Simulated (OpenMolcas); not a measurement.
Co⁴⁺: multiconfigurational calculation

- system: Co⁴⁺, among 3 point charges of −2 e at 1.75 Å, trigonal planar (D3h), whose field is part of the energies.
- method: state-averaged SS-CASPT2, IPEA shift 0.25, imaginary shift 0.1 hartree, closed shells 3s 3p correlated, active space 5 electrons in the shell 3d, basis ANO-RCC-VDZP, DKH2 scalar Hamiltonian, spin-orbit coupling by RASSI with atomic mean-field integrals (OpenMolcas)

Input file:
```
&GATEWAY
Coord
1

Co 0.0 0.0 0.0
Basis=ANO-RCC-VDZP
Group=NoSym
NoMove
AngMom=0.0 0.0 0.0
AMFI
XField
3 Angstrom 0
1.750000 0.000000 0.000000 -2.000000
-0.875000 1.515544 0.000000 -2.000000
-0.875000 -1.515544 0.000000 -2.000000
&SEWARD
&RASSCF
FileOrb=start.orb
Symmetry=1
Spin=6
nActEl=5 0 0
Inactive=9
Ras2=5
CIRoot=1 1 1
SDav=1
CIMx=300
Iter=120 100
PrWF=0.3
OrbListing=Nothing
MaxOrb=0
>>> COPY $Project.JobIph JOB001
&RASSCF
FileOrb=start.orb
Symmetry=1
Spin=4
nActEl=5 0 0
Inactive=9
Ras2=5
CIRoot=24 24 1
SDav=24
CIMx=300
Iter=120 100
PrWF=0.3
OrbListing=Nothing
MaxOrb=0
>>> COPY $Project.JobIph JOB002
&RASSCF
FileOrb=start.orb
Symmetry=1
Spin=2
nActEl=5 0 0
Inactive=9
Ras2=5
CIRoot=75 75 1
SDav=75
CIMx=300
Iter=120 100
PrWF=0.3
OrbListing=Nothing
MaxOrb=0
>>> COPY $Project.JobIph JOB003
&RASSI
NrOfJobIphs=3 1 24 75
1
1 2 3 4 5 6 7 8 9 10 11 12 13 14 15 16 17 18 19 20 21 22 23 24
1 2 3 4 5 6 7 8 9 10 11 12 13 14 15 16 17 18 19 20 21 22 23 24 25 26 27
28 29 30 31 32 33 34 35 36 37 38 39 40 41 42 43 44 45 46 47 48 49 50 51
52 53 54 55 56 57 58 59 60 61 62 63 64 65 66 67 68 69 70 71 72 73 74 75
IphNames
JOB001
JOB002
JOB003
EJob
SpinOrbit
DIPRint=1.0
SOCoupling=1000.0
Subsets=2
Property=9
'ANGMOM' 1 'ANGMOM' 2 'ANGMOM' 3 'MLTPL  1' 1 'MLTPL  1' 2 'MLTPL  1' 3
'AMFI' 1 'AMFI' 2 'AMFI' 3
SOProperty=3
'ANGMOM' 1 'ANGMOM' 2 'ANGMOM' 3
>>> COPY JOB001 $Project.JobIph
&CASPT2
Multistate=1 1
Frozen=5
IPEA=0.25
Imaginary=0.1
MaxIter=60
WThr=0.0 0.3 0.05
PrWF=0.5
NoMix
>>> COPY JOB002 $Project.JobIph
&CASPT2
Multistate=24 1 2 3 4 5 6 7 8 9 10 11 12 13 14 15 16 17 18 19 20 21 22
23 24
NoMult
Frozen=5
IPEA=0.25
Imaginary=0.1
MaxIter=60
WThr=0.0 0.3 0.05
PrWF=0.5
NoMix
>>> COPY JOB003 $Project.JobIph
&CASPT2
Multistate=75 1 2 3 4 5 6 7 8 9 10 11 12 13 14 15 16 17 18 19 20 21 22
23 24 25 26 27 28 29 30 31 32 33 34 35 36 37 38 39 40 41 42 43 44 45 46
47 48 49 50 51 52 53 54 55 56 57 58 59 60 61 62 63 64 65 66 67 68 69 70
71 72 73 74 75
NoMult
Frozen=5
IPEA=0.25
Imaginary=0.1
MaxIter=60
WThr=0.0 0.3 0.05
PrWF=0.5
NoMix
```

The file start.orb holds starting orbitals from an earlier step. A driver script formed the levels outside the program, from RASSI's spin-orbit matrix and the CASPT2 energies (for multi-state variants, the effective Hamiltonian), averaged over the components of each term or state. The log and the time are those of the CASPT2 step.

Hardware: 1 thread of Arm Neoverse V1, 24 GiB of memory available, shared host.

Launched with:
```bash
OMP_NUM_THREADS=1 MOLCAS_MEM=1689 MOLCAS_PROJECT=a pymolcas a.inp > a.log  # once for each step of the input, in one work folder
```

Log (extracts):
```
--- CASPT2 ---
Orbital specifications:
      -----------------------

      Symmetry species                           1
                                                 a
      Frozen orbitals                            5
      Inactive orbitals                          4
      Active orbitals                            5
      Secondary orbitals                        20
      Deleted orbitals                           0
      Number of basis functions                 34
Type of calculation                        SS-CASPT2
      Fock operator                              state-specific
      IPEA shift                                 0.25
      Real shift                                 0.00
      Imaginary shift                            0.10
      The input orbitals will be transformed to quasi-canonical
Reference energy:       -1395.2979054371
      E2 (Non-variational):      -0.2490165935
      Shift correction:          -0.0000469520
      E2 (Variational):          -0.2490635454
      Total energy:           -1395.5469689825
      Residual norm:              0.0000002566
      Reference weight:           0.96871
      Contributions to the CASPT2 correlation energy
      Active & Virtual Only:         -0.0455436577
      One Inactive Excited:          -0.1313817391
      Two Inactive Excited:          -0.0720911967
::    CASPT2 Root  1     Total energy:  -1395.54696898
--- CASPT2 ---
Orbital specifications:
      -----------------------

      Symmetry species                           1
                                                 a
      Frozen orbitals                            5
      Inactive orbitals                          4
      Active orbitals                            5
      Secondary orbitals                        20
      Deleted orbitals                           0
      Number of basis functions                 34
Type of calculation                        SS-CASPT2
      Fock operator                              state-specific
      IPEA shift                                 0.25
      Real shift                                 0.00
      Imaginary shift                            0.10
      The input orbitals will be transformed to quasi-canonical
Reference energy:       -1395.1146104862
      E2 (Non-variational):      -0.2600793131
      Shift correction:          -0.0000539062
      E2 (Variational):          -0.2601332193
      Total energy:           -1395.3747437054
      Residual norm:              0.0000005844
      Reference weight:           0.96653
      Contributions to the CASPT2 correlation energy
      Active & Virtual Only:         -0.0489264618
      One Inactive Excited:          -0.1395404055
      Two Inactive Excited:          -0.0716124458
Reference energy:       -1395.1145830156
      E2 (Non-variational):      -0.2600957883
      Shift correction:          -0.0000540109
      E2 (Variational):          -0.2601497992
      Total energy:           -1395.3747328148
      Residual norm:              0.0000005841
      Reference weight:           0.96651
      Contributions to the CASPT2 correlation energy
      Active & Virtual Only:         -0.0489401756
      One Inactive Excited:          -0.1395420348
      Two Inactive Excited:          -0.0716135779
::    CASPT2 Root  1     Total energy:  -1395.37474371
::    CASPT2 Root  2     Total energy:  -1395.37473281
::    CASPT2 Root  3     Total energy:  -1395.37349620
::    CASPT2 Root  4     Total energy:  -1395.37351168
::    CASPT2 Root  5     Total energy:  -1395.37022740
::    CASPT2 Root  6     Total energy:  -1395.37022736
::    CASPT2 Root  7     Total energy:  -1395.36655428
::    CASPT2 Root  8     Total energy:  -1395.36287996
::    CASPT2 Root  9     Total energy:  -1395.36285178
::    CASPT2 Root 10     Total energy:  -1395.36174238
::    CASPT2 Root 11     Total energy:  -1395.36174237
::    CASPT2 Root 12     Total energy:  -1395.34637855
::    CASPT2 Root 13     Total energy:  -1395.34066112
::    CASPT2 Root 14     Total energy:  -1395.34060988
::    CASPT2 Root 15     Total energy:  -1395.32560015
::    CASPT2 Root 16     Total energy:  -1395.31735307
::    CASPT2 Root 17     Total energy:  -1395.31735280
::    CASPT2 Root 18     Total energy:  -1395.25128794
::    CASPT2 Root 19     Total energy:  -1395.23968816
::    CASPT2 Root 20     Total energy:  -1395.23968808
::    CASPT2 Root 21     Total energy:  -1395.23691336
::    CASPT2 Root 22     Total energy:  -1395.23691813
::    CASPT2 Root 23     Total energy:  -1395.22848442
::    CASPT2 Root 24     Total energy:  -1395.22852331
--- CASPT2 ---
Orbital specifications:
      -----------------------

      Symmetry species                           1
                                                 a
      Frozen orbitals                            5
      Inactive orbitals                          4
      Active orbitals                            5
      Secondary orbitals                        20
      Deleted orbitals                           0
      Number of basis functions                 34
Type of calculation                        SS-CASPT2
      Fock operator                              state-specific
      IPEA shift                                 0.25
      Real shift                                 0.00
      Imaginary shift                            0.10
      The input orbitals will be transformed to quasi-canonical
Reference energy:       -1395.0300196005
      E2 (Non-variational):      -0.2574285987
      Shift correction:          -0.0000519409
      E2 (Variational):          -0.2574805396
      Total energy:           -1395.2875001401
      Residual norm:              0.0000003324
      Reference weight:           0.96721
      Contributions to the CASPT2 correlation energy
      Active & Virtual Only:         -0.0458111662
      One Inactive Excited:          -0.1475354037
      Two Inactive Excited:          -0.0640820288
Reference energy:       -1395.0300195983
      E2 (Non-variational):      -0.2575157586
      Shift correction:          -0.0000520147
      E2 (Variational):          -0.2575677734
      Total energy:           -1395.2875873717
      Residual norm:              0.0000003320
      Reference weight:           0.96719
      Contributions to the CASPT2 correlation energy
      Active & Virtual Only:         -0.0458207961
      One Inactive Excited:          -0.1476056685
      Two Inactive Excited:          -0.0640892940
::    CASPT2 Root  1     Total energy:  -1395.28750014
::    CASPT2 Root  2     Total energy:  -1395.28758737
::    CASPT2 Root  3     Total energy:  -1395.28810157
::    CASPT2 Root  4     Total energy:  -1395.28810526
::    CASPT2 Root  5     Total energy:  -1395.28771752
::    CASPT2 Root  6     Total energy:  -1395.28721647
::    CASPT2 Root  7     Total energy:  -1395.28720728
::    CASPT2 Root  8     Total energy:  -1395.28566500
::    CASPT2 Root  9     Total energy:  -1395.28566476
::    CASPT2 Root 10     Total energy:  -1395.28213508
::    CASPT2 Root 11     Total energy:  -1395.28213509
::    CASPT2 Root 12     Total energy:  -1395.28207076
::    CASPT2 Root 13     Total energy:  -1395.28207091
::    CASPT2 Root 14     Total energy:  -1395.27502504
::    CASPT2 Root 15     Total energy:  -1395.27500632
::    CASPT2 Root 16     Total energy:  -1395.27051566
::    CASPT2 Root 17     Total energy:  -1395.27047990
::    CASPT2 Root 18     Total energy:  -1395.26881523
::    CASPT2 Root 19     Total energy:  -1395.26881491
::    CASPT2 Root 20     Total energy:  -1395.26313972
::    CASPT2 Root 21     Total energy:  -1395.27156638
::    CASPT2 Root 22     Total energy:  -1395.26198530
::    CASPT2 Root 23     Total energy:  -1395.26198528
::    CASPT2 Root 24     Total energy:  -1395.25285472
::    CASPT2 Root 25     Total energy:  -1395.25284302
::    CASPT2 Root 26     Total energy:  -1395.25246597
::    CASPT2 Root 27     Total energy:  -1395.25241745
::    CASPT2 Root 28     Total energy:  -1395.24954393
::    CASPT2 Root 29     Total energy:  -1395.24953217
::    CASPT2 Root 30     Total energy:  -1395.24719492
```

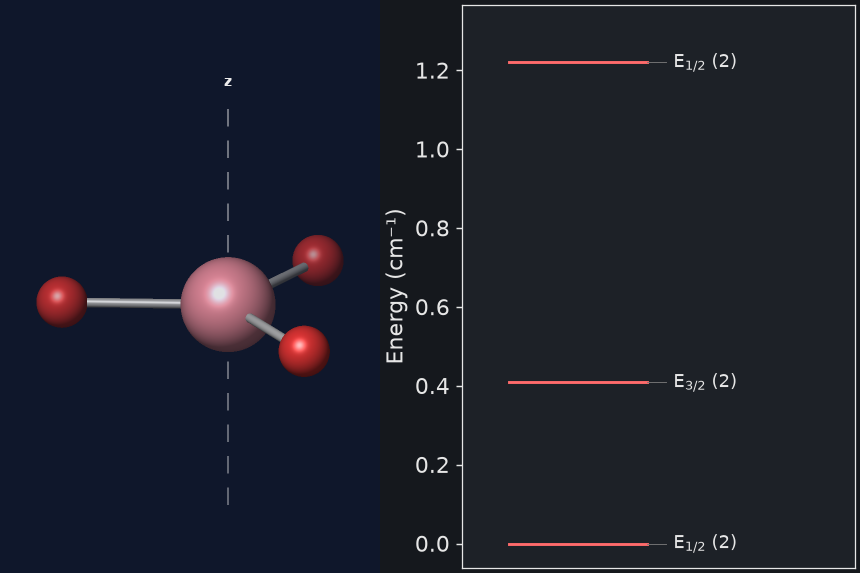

Fig. 1: Co⁴⁺ (3d⁵) among 3 point charges of −2 e at 1.75 Å, arranged as: trigonal planar (D3h), with its levels. Labels give the representation in O, Td, D4 or D3 as the site allows (double group for half-integer spin) where it could be assigned and, in brackets, the degeneracy; spin-free states, where drawn, share the zero of the spin-orbit levels. The ground level is E₁/₂, a Kramers doublet, 100 % from states of spin multiplicity 6. Its principal g values are 2.00, 6.01 and 6.01, easy-plane. The next level lies at 0.41 cm⁻¹ (E₃/₂).

Key numbers:

| quantity | value |
| --- | --- |
| outcome | converged |
| energy of the lowest spin-free term | −1395.54697 hartree |
| energy of the lowest spin-orbit level | −1395.54723 hartree |
| CASPT2 correlation energy | −0.2491 hartree |
| largest spread among components of a term | 19.1 cm⁻¹ |
| lowest reference weight | 0.960 |
| wall time | 9.7 s |

Remarks:

Caveats: point charges lack covalency, field too small at true ligand charges; small active space favours high spin, ground spin may be wrong.
